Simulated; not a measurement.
**PbO (Massicot): a sound gap and some common mistakes**

How do typical input mistakes show in the output? The test case is PbO (Massicot).

Main program and level: unnamed code; DFT, r2SCAN, plane waves, PAW; PAW set soft_1.

## Step 1: The structure

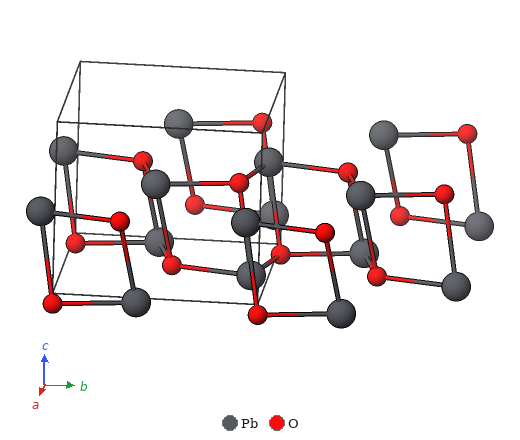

The starting structure, seen slightly off an axis (lead dark grey, oxygen red). 2×2×1 cells are drawn.

The cell and positions come from the Crystallography Open Database and are kept as given unless a step says otherwise. Spin-orbit coupling is left out unless a step names it.

## Step 2: The sound run: r2SCAN bands

The cheap functional maps the bands first; the places of the edges decide which points the dearer methods must see.

The input, input.yaml:

```yaml
crystal:
  lattice:
    - [5.8931, 0.0, 0.0]
    - [0.0, 5.4904, 0.0]
    - [0.0, 0.0, 4.7528]
  atoms:
    - { symbol: Pb, position: [0.2297, 0.9884, 0.25] }
    - { symbol: Pb, position: [0.7703, 0.0116, 0.75] }
    - { symbol: Pb, position: [0.2297, 0.5116, 0.75] }
    - { symbol: Pb, position: [0.7703, 0.4884, 0.25] }
    - { symbol: O, position: [0.8653, 0.0917, 0.25] }
    - { symbol: O, position: [0.1347, 0.9083, 0.75] }
    - { symbol: O, position: [0.8653, 0.4083, 0.75] }
    - { symbol: O, position: [0.1347, 0.5917, 0.25] }
kpoints:
  mp_grid: { grid: [4, 4, 6] }
  band_path:
    path:
      - [[0.0, 0.0, 0.0], [0.5, 0.0, 0.0], [0.5, 0.5, 0.0], [0.0, 0.5, 0.0], [0.0, 0.0, 0.0], [0.0, 0.0, 0.5], [0.5, 0.0, 0.5], [0.5, 0.5, 0.5], [0.0, 0.5, 0.5], [0.0, 0.0, 0.5]]
      - [[0.5, 0.0, 0.0], [0.5, 0.0, 0.5]]
      - [[0.0, 0.5, 0.0], [0.0, 0.5, 0.5]]
      - [[0.5, 0.5, 0.0], [0.5, 0.5, 0.5]]
    npoints: 10
hamiltonian:
  xc: r2scan
  pseudopotentials: { kind: paw, paw: { folder: soft_1 } }
scf:
  occupations: { method: fermi_dirac, width: 0.02 }
  n_extra_bands: 6
output:
  eigenvalues: true
```

Started as:

```
$ dft run input.yaml --threads 24 --pin off --max-ram 82944MiB --backend cuda --events-out ev --progress --plain --runs-dir out --devices 1 --max-vram 78GiB
```

Numbers of over 12 decimals in the logs are rounded to 6 here.

The log of the run:

```text
scf.n_extra_bands = 6 over 40 filled bands (N_el = 80.0): the run solves 46 bands
GPUs: using 1 of 1 available (devices: 1).
Engine: dft, aarch64-unknown-linux-gnu
Pseudopotentials: kind: paw
Pseudopotential: Pb, paw, valence charge 14, recommended cutoff 500 eV (meta_gga), soft_1/Pb.paw
Pseudopotential: O, paw, valence charge 6, recommended cutoff 500 eV (meta_gga), soft_1/O.paw
Functional definition: r2SCAN
  parameter k0 = 0.174
  parameter k1 = 0.065
  parameter a1 = 4.9479
  exchange = r2scan_x(k0 = k0, k1 = k1, a1 = a1)
  correlation = r2scan_c
concurrent solve slots: 18 of 24 are kept, ahead of what memory takes: no pass of the eigensolver takes more rounds on 18
device memory: the entry about to start is reckoned to put 11.1 GiB on a device that reports 150.1 GiB free (of which the cap on the GPU budget leaves the run 78.0 GiB)
GPU FFT provider: cuFFT
GPU libraries: cuBLAS 13.8.1, cuFFT 12.4.0, cuSOLVER 12.3.2
GPU matrix products: emulated (plane waves: as basis.precision tells), large ones in fixed point in workspaces of 1.00 GiB
Crystal: 8 atoms, lattice volume = 153.779 Å³
Basis set: ecut = 500 eV, 3869 PW (Γ), exchange–correlation on 180×180×144 points (64 copies of the dense FFT grid, shifted against one another)
Bands: 46, of which v1, the nominal top of the filled ones, is band 40 counted from 1 (39 counted from 0)
Symmetry: 8 space group operations
Space group: Pbcm (ITA 57), of the structure as read, at distance tolerance 5.4e-5 Å
k-points: 36 of 96
Non-local potential: Pb, projectors of the file, l = 0: 2, l = 1: 2, l = 2: 2, l = 3: 1
Non-local potential: O, projectors of the file, l = 0: 2, l = 1: 2, l = 2: 1
PAW form: soft (Blöchl's): semilocal exchange-correlation on the pseudo side does not see the compensation charge
PAW frozen core: Pb, regenerated for the run's functional (the file was generated under x = pbe(κ = 0.804, μ = 0.219515), c = pbe(β = 0.066725))
PAW frozen core: O, regenerated for the run's functional (the file was generated under x = pbe(κ = 0.804, μ = 0.219515), c = pbe(β = 0.066725))
PAW one-centre angular grid: Pb, 590 points (default); XC on 160 Gauss nodes
PAW one-centre angular grid: O, 302 points (default); XC on 160 Gauss nodes
Initial density: superposition of atomic densities (chi_scale 0.1, normalization cell, long waves kept (reshape's long-wave potential 0.22 eV rms))
Initial wavefunctions: pseudopotential atomic-orbital guess
GPU buffer pool allocated for 72900 grid points (all kernels)
GPU transforms: local potential and band sums: pruned to the plane-wave sphere, on 45×45×36
Functional: x = r2scan, c = r2scan; τ floored in thin density (d = 2e-4 eV/Å³)
SCF iter   1: F=—  HF=-49965.749984 eV  |F-HF|=—  |Δ(HF+E_count)|=         —  Δρ=4.99e-2  dr2=4.33e0  dr2_τ=4.09e-1  ethr=3.10e-3  ⟨swp⟩=7.2  Hψ=6728  notcnv=0
preconditioner: auto → Resta (q_TF=auto, 2.447 Å⁻¹)  ε∞=3.8  [insulator: Δε(μ)=2.766 eV  Ē_g=15.925 eV  σ=0.020 eV  W_gap=1.00  n_scr=34 (ndim 8)  ℏωp=26.8 eV  f_vac=0.000  D(μ)=0.00/eV (n_scr^D=0)  ε∞_Penn≈3.8]
SCF iter   2: F=—  HF=-49965.316228 eV  |F-HF|=—  |Δ(HF+E_count)|=   4.34e-1  Δρ=2.78e-2  dr2=7.87e-1  dr2_τ=1.13e-1  ethr=3.10e-3  ⟨swp⟩=2.3  Hψ=3554  notcnv=0  defer=63
SCF iter   3: F=—  HF=-49965.410572 eV  |F-HF|=—  |Δ(HF+E_count)|=   9.43e-2  Δρ=1.17e-2  dr2=2.38e-1  dr2_τ=1.63e-2  ethr=9.84e-4  ⟨swp⟩=3.2  Hψ=3062  notcnv=0  defer=63
SCF iter   4: F=—  HF=-49965.428171 eV  |F-HF|=—  |Δ(HF+E_count)|=   1.76e-2  Δρ=3.28e-3  dr2=1.06e-2  dr2_τ=9.33e-4  ethr=2.97e-4  ⟨swp⟩=2.9  Hψ=3434  notcnv=0  defer=63
SCF iter   5: F=—  HF=-49965.434215 eV  |F-HF|=—  |Δ(HF+E_count)|=   6.04e-3  Δρ=5.43e-4  dr2=3.38e-4  dr2_τ=1.87e-5  ethr=1.32e-5  ⟨swp⟩=2.4  Hψ=2475  notcnv=0  defer=63
SCF iter   6: F=—  HF=-49965.434570 eV  |F-HF|=—  |Δ(HF+E_count)|=   3.54e-4  Δρ=1.06e-4  dr2=1.93e-5  dr2_τ=2.09e-6  ethr=4.22e-7  ⟨swp⟩=2.1  Hψ=2581  notcnv=0  defer=63
SCF iter   7: F=—  HF=-49965.434693 eV  |F-HF|=—  |Δ(HF+E_count)|=   1.24e-4  Δρ=3.14e-5  dr2=1.04e-6  dr2_τ=7.98e-8  ethr=2.41e-8  ⟨swp⟩=2.0  Hψ=2889  notcnv=0  defer=63
SCF iter   8: F=-49965.434695 eV  HF=-49965.434695 eV  |F-HF|=5.95e-9  |Δ(HF+E_count)|=   1.41e-6  Δρ=5.79e-6  dr2=7.31e-8  dr2_τ=4.33e-9  ethr=1.25e-10  ⟨swp⟩=10.5  Hψ=6840  notcnv=0
SCF 1 converged in 8 iterations: F = -49965.434695 eV  dr2 = 7.31e-8
[...]
device memory: the entry about to start is reckoned to put 10.6 GiB on a device that reports 150.1 GiB free (of which the cap on the GPU budget leaves the run 78.0 GiB)
NSCF: frozen V_eff on 124 k-points, pencils in batches of 32, up to order 204
SCF converged after 8 iterations
Free energy (F): -49965.434695 eV
Harris-Foulkes:  -49965.434695 eV  (|F-HF|=5.95e-9)
Internal energy: -49965.434695 eV  (E = F + TS)
E sigma→0 (E₀):  -49965.434695 eV
Fermi energy:    9.423879 eV
--- Per-component energies (eV) ---
  E_band       = -218.811349
  E_kinetic    = 1849.627646
  E_local      = -5967.464361  (includes V_loc(G=0)·N_el)
  E_nonlocal   = 1435.759956
  E_hartree    = 2348.475642
  E_xc         = -1058.815658
  E_vxc        = -1014.484188  (∫ρ·V_xc dr)
  E_paw        = -42341.213559  (= ΣΔE_a)
  E_vpaw       = -1288.594066  (= ΣTr[D̂ρ^β])
  E_aug_tail   = 0.000994  (compensation charges beyond the density's cutoff)
  E_vtau       = 69.399628  (kinetic-family band-sum trace: ∫τ·v_τ [+ j·A + Jᵃ·Aᵃ] dr)
  E_ewald      = -6235.538797
  E_core_change = 3.733443  (= ΣΔE_core)
  E_smearing   = -0.000000  (= −TS)
  E_closure    = 0.000000  (closes the sum)
  Σ components = -49965.434695   (vs F -49965.434695, Δ=0.00e0)
--- Band table (eV; the first three rows and the last of 36) ---
  k-point 0: bands = [... 36 lower, 6.8545, 6.8904, 7.7827, 8.1634, 11.9479, 12.5363, 13.1837, 14.0113, ... 2 higher]
  k-point 1: bands = [... 36 lower, 6.8232, 7.3083, 7.5831, 8.1574, 12.0156, 12.7209, 13.0503, 13.9563, ... 2 higher]
  k-point 2: bands = [... 36 lower, 7.1502, 7.2018, 7.6454, 8.1264, 12.2618, 13.0593, 13.2641, 13.4119, ... 2 higher]
  k-point 35: bands = [... 36 lower, 7.6189, 7.6189, 7.6189, 7.6189, 11.0736, 11.0736, 11.0736, 11.0736, ... 2 higher]
```

The job ended after 3.1 s (1 × NVIDIA GB200 (shared by 2 runs) with 24 threads of Arm Neoverse V2, shared host; peak memory 1.1 GiB).

The column dr2 measures how far the density is from self-consistency, as an energy; F and HF (Harris–Foulkes) agree once it is small.

Numbers from this step:

- filled bands: 40
- gap: 2.510 eV
- valence top at: Γ
- conduction bottom at: k = (0.500, 0.500, 0.350)
- least direct gap: 2.798 eV

The gap is indirect, with the least direct gap 0.29 eV higher.

## Step 3: Faulty input 1

input.yaml, the sections that differ from step 2:

```yaml
kpoints:
  mp_grid: { grid: [4, 4, 6] }
  band_path:
    path:
      - [0.0, 0.0, 0.0]
      - [0.5, 0.0, 0.0]
      - [0.5, 0.5, 0.0]
      - [0.0, 0.5, 0.0]
      - [0.0, 0.0, 0.5]
      - [0.5, 0.0, 0.5]
      - [0.5, 0.5, 0.5]
      - [0.0, 0.5, 0.5]
      - [0.5, 0.5, 0.35]
    npoints: 1
scf:
  occupations: { method: fermi_dirac, width: 0.05 }
  n_extra_bands: 6
  max_iter: 60
total_charge: 2
# crystal, hamiltonian, output: as in step 2
```

The log of the run:

```text
[...]
GPUs: using 1 of 1 available (devices: 1).
[...]
GPU FFT provider: cuFFT
GPU libraries: cuBLAS 13.8.1, cuFFT 12.4.0, cuSOLVER 12.3.2
[...]
Crystal: 8 atoms, lattice volume = 153.779 Å³
Basis set: ecut = 500 eV, 3869 PW (Γ), exchange–correlation on 180×180×144 points (64 copies of the dense FFT grid, shifted against one another)
Bands: 45, of which v1, the nominal top of the filled ones, is band 39 counted from 1 (38 counted from 0)
[... 1 set-up line left out ...]
[...]
k-points: 36 of 96
[...]
GPU buffer pool allocated for 72900 grid points (all kernels)
[...]
SCF iter   1: F=—  HF=-49984.970860 eV  |F-HF|=—  |Δ(HF+E_count)|=         —  Δρ=8.61e-2  dr2=1.30e1  dr2_τ=5.57e-1  ethr=3.10e-3  ⟨swp⟩=6.3  Hψ=6358  notcnv=0  defer=1
[...]
SCF iter  10: F=-49981.163393 eV  HF=-49981.163393 eV  |F-HF|=2.76e-8  |Δ(HF+E_count)|=   4.09e-7  Δρ=6.68e-6  dr2=9.80e-8  dr2_τ=3.27e-9  ethr=1.28e-10  ⟨swp⟩=10.2  Hψ=7511  notcnv=0
SCF 1 converged in 10 iterations: F = -49981.163393 eV  dr2 = 9.80e-8
[...]
NSCF: frozen V_eff on 9 k-points
SCF converged after 10 iterations
Free energy (F): -49981.163393 eV
[...]
Internal energy: -49981.094145 eV  (E = F + TS)
E sigma→0 (E₀):  -49981.128769 eV
Entropy (-TS):   -0.069248 eV (-8.656 meV/atom)
Fermi energy:    7.598475 eV
[...]
--- Band table (eV; the first three rows and the last of 36) ---
  k-point 0: bands = [... 35 lower, 5.8944, 6.4288, 6.7644, 7.5126, 7.8634, 12.0918, 12.5485, 13.3278, ... 2 higher]
  k-point 1: bands = [... 35 lower, 5.9044, 6.7482, 6.8579, 7.3419, 7.8698, 12.1733, 12.7352, 13.1724, ... 2 higher]
  k-point 2: bands = [... 35 lower, 6.2497, 6.9672, 7.0676, 7.2138, 7.8669, 12.4531, 13.1532, 13.2771, ... 2 higher]
  k-point 35: bands = [... 35 lower, 6.3081, 7.4390, 7.4390, 7.4390, 7.4390, 11.1743, 11.1743, 11.1743, ... 2 higher]
```

It took 1.7 s on 1 × NVIDIA GB200 (shared by 2 runs) with 24 threads; peak memory 1.2 GiB.

It printed:

| Property | Result |
| --- | --- |
| Fermi energy | 7.598 eV |
| gap | -0.5328 eV |
| least direct gap | 0 eV |

Q: What is wrong here?

The run ended normally, though the input holds a fault or crude settings.

The fault: a charged cell. The added or removed charge fills or empties states, and the cell is no longer the neutral crystal; it is another system. The gap by band count reads -0.53 eV (the bands overlap) against 2.51 eV.

## Step 4: Faulty input 2

input.yaml, as its differences from that of step 3:

```diff
@@ -32,3 +32,3 @@
 scf:
-  occupations: { method: fermi_dirac, width: 0.05 }
+  occupations: { method: fermi_dirac, width: 0.02 }
   n_extra_bands: 6
@@ -37,2 +37,3 @@
   eigenvalues: true
-total_charge: 2
+basis:
+  ecutwfc: 100
```

The log of the run:

```text
Warning: basis.ecutwfc = 100 eV is below the records' recommended 500 eV, and the density's cutoff is lower with it unless basis.ecutrho_ratio is high enough to keep the records' density cutoff: compare with a run at a higher cutoff
[...]
GPUs: using 1 of 1 available (devices: 1).
[...]
GPU FFT provider: cuFFT
GPU libraries: cuBLAS 13.8.1, cuFFT 12.4.0, cuSOLVER 12.3.2
[...]
Crystal: 8 atoms, lattice volume = 153.779 Å³
Basis set: ecut = 100 eV, 347 PW (Γ), exchange–correlation on 80×72×64 points (64 copies of the dense FFT grid, shifted against one another)
Bands: 46, of which v1, the nominal top of the filled ones, is band 40 counted from 1 (39 counted from 0)
[... 1 set-up line left out ...]
[...]
k-points: 36 of 96
[...]
GPU buffer pool allocated for 5760 grid points (all kernels)
GPU transforms: local potential: pruned to the plane-wave sphere, on 20×18×15; band sums: pruned to the plane-wave sphere, on 20×18×16
[...]
SCF iter   1: F=—  HF=-49338.668726 eV  |F-HF|=—  |Δ(HF+E_count)|=         —  Δρ=6.20e-1  dr2=4.66e2  dr2_τ=2.00e1  ethr=3.10e-3  ⟨swp⟩=8.1  Hψ=7837  notcnv=0
[...]
SCF iter   9: F=-49120.213585 eV  HF=-49120.213585 eV  |F-HF|=3.70e-8  |Δ(HF+E_count)|=   1.91e-7  Δρ=4.63e-6  dr2=5.61e-8  dr2_τ=2.12e-9  ethr=1.25e-10  ⟨swp⟩=9.2  Hψ=5431  notcnv=0
SCF 1 converged in 9 iterations: F = -49120.213585 eV  dr2 = 5.61e-8
[...]
SCF converged after 9 iterations
Free energy (F): -49120.213585 eV
[...]
Internal energy: -49120.213585 eV  (E = F + TS)
E sigma→0 (E₀):  -49120.213585 eV
Fermi energy:    11.898058 eV
[...]
--- Band table (eV; the first three rows and the last of 36) ---
  k-point 0: bands = [... 36 lower, 9.5624, 10.2646, 10.4122, 10.4516, 14.7451, 14.7815, 16.9160, 17.0346, ... 2 higher]
  k-point 1: bands = [... 36 lower, 10.0739, 10.0890, 10.3805, 10.7762, 14.7914, 14.9237, 15.9581, 16.6994, ... 2 higher]
  k-point 2: bands = [... 36 lower, 10.0260, 10.0624, 10.1853, 10.9244, 14.8629, 15.1679, 15.3417, 15.8727, ... 2 higher]
  k-point 35: bands = [... 36 lower, 10.5077, 10.5077, 10.5077, 10.5077, 13.2844, 13.2844, 13.2844, 13.2844, ... 2 higher]
```

Wall time 1.3 s (1 × NVIDIA GB200 (shared by 2 runs) with 24 threads); peak memory 1.1 GiB; 5.2 s of CPU time.

It printed:

- Fermi energy: 11.90 eV
- gap: 1.359 eV
- least direct gap: 2.018 eV

Q: What is wrong here?

The run ended normally, though the input holds a fault or crude settings.

The fault: cutoff far too low. The basis can't hold the pseudo-orbitals, so levels and energy are far off. The gap by band count reads 1.36 eV against 2.51 eV.

## Step 5: Faulty input 3

input.yaml, the sections that differ from step 4:

```yaml
kpoints:
  mp_grid: { grid: [3, 3, 3] }
scf:
  occupations: { method: fermi_dirac, width: 0.02 }
  n_extra_bands: 6
# crystal, hamiltonian, output: as in step 4
# basis: removed
```

The log of the run:

```text
[...]
GPUs: using 1 of 1 available (devices: 1).
[...]
GPU FFT provider: cuFFT
GPU libraries: cuBLAS 13.8.1, cuFFT 12.4.0, cuSOLVER 12.3.2
[...]
Crystal: 8 atoms, lattice volume = 153.779 Å³
Basis set: ecut = 500 eV, 3869 PW (Γ), exchange–correlation on 180×180×144 points (64 copies of the dense FFT grid, shifted against one another)
Bands: 46, of which v1, the nominal top of the filled ones, is band 40 counted from 1 (39 counted from 0)
[... 1 set-up line left out ...]
[...]
k-points: 8 of 27
[...]
GPU buffer pool allocated for 72900 grid points (all kernels)
[...]
SCF iter   1: F=—  HF=-49965.725934 eV  |F-HF|=—  |Δ(HF+E_count)|=         —  Δρ=5.02e-2  dr2=4.37e0  dr2_τ=4.14e-1  ethr=3.10e-3  ⟨swp⟩=7.5  Hψ=1509  notcnv=0
[...]
SCF iter   8: F=-49965.404055 eV  HF=-49965.404055 eV  |F-HF|=4.53e-9  |Δ(HF+E_count)|=   1.33e-6  Δρ=5.61e-6  dr2=6.90e-8  dr2_τ=3.98e-9  ethr=1.25e-10  ⟨swp⟩=10.4  Hψ=1503  notcnv=0
SCF 1 converged in 8 iterations: F = -49965.404055 eV  dr2 = 6.90e-8
[...]
SCF converged after 8 iterations
Free energy (F): -49965.404055 eV
[...]
Internal energy: -49965.404055 eV  (E = F + TS)
E sigma→0 (E₀):  -49965.404055 eV
Fermi energy:    9.589456 eV
[...]
--- Band table (eV; the first three rows and the last of 8) ---
  k-point 0: bands = [... 36 lower, 6.8648, 6.8945, 7.7886, 8.1696, 11.9501, 12.5407, 13.1866, 14.0140, ... 2 higher]
  k-point 1: bands = [... 36 lower, 7.1557, 7.2074, 7.6549, 8.1325, 12.2634, 13.0624, 13.2683, 13.4134, ... 2 higher]
  k-point 2: bands = [... 36 lower, 6.7412, 7.1865, 8.0039, 8.0393, 12.5090, 12.9437, 13.1080, 13.4157, ... 2 higher]
  k-point 7: bands = [... 36 lower, 7.2977, 7.5153, 7.7622, 7.9450, 11.0450, 11.2700, 11.6934, 12.5395, ... 2 higher]
```

It took 0.88 s on 1 × NVIDIA GB200 (shared by 2 runs) with 24 threads; peak memory 1.1 GiB.

It printed:

- Fermi energy: 9.589 eV
- gap: 2.875 eV
- least direct gap: 3.100 eV

Q: What is wrong here?

The run ended normally, though the input holds a fault or crude settings.

The fault: gap read off a coarse mesh, no band path. The gap is then the least over a few points, which may miss the edges; the density is rough too. The gap by band count reads 2.88 eV against 2.51 eV.

## Step 6: What came out

* sound run: gap 2.51 eV
* a charged cell: converged, gap -0.53 eV
* cutoff far too low: converged, gap 1.36 eV
* gap read off a coarse mesh, no band path: converged, gap 2.88 eV

3 of the 3 faulty inputs ran to the end and printed a gap: a normal exit is no proof of a sound input, and warnings, forces and pressure in the log are worth a look.

[Paths, hosts, dates, memory and timing lines, banners, echoed tables and standing remarks are left out of the program output.]

[Logs are printed without paths, hosts, clocks, repeated set-up lines and the standing remarks that a program may print on its own settings, such as how far it seeks lower states.]

[Runs of the session that timed out or met a known fault of the program may be left out.]

[Cells called generated may have been cut or substituted from an entry of the Crystallography Open Database or the Materials Project.]

[Hosts, paths, dates, database ids (printed as entryN), source tags and the programs' standing remarks are cut or masked in the printed files.]
